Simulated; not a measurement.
# Counting the atoms in a cell of YCu

YCu, cubic, space group Pm3̄m (No. 221); a = 3.425 Å. This is the relaxed structure, by PBEsol.

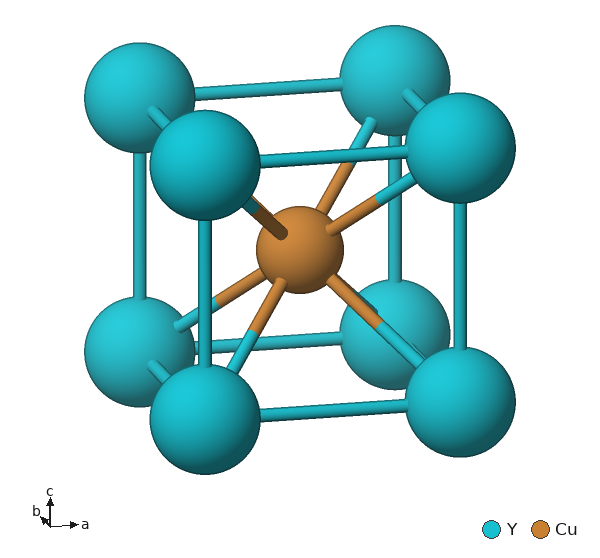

The picture shows more atoms than one cell owns: a corner is shared by eight cells, an edge by four and a face by two. That gives:

| element | place | drawn | share of each | atoms |
| --- | --- | --- | --- | --- |
| Y | at a corner | 8 | 1/8 | 1 |
| Cu | inside | 1 | 1 | 1 |

So the cell holds 1 Y and 1 Cu, which is one formula unit of YCu.

Its volume is 40.16 Å³ and the atoms in it weigh 152.45 u, so the density is 152.45 × 1.6605 / 40.16 = 6.30 g/cm³.

Whether YCu takes this structure at room conditions isn't tested here.

Run time: 2.6 s on 4 threads of Arm Neoverse V1, shared host (cell relaxation, PBEsol, YCu, 2 atoms, k-mesh 12×12×12, cutoff 420 eV).
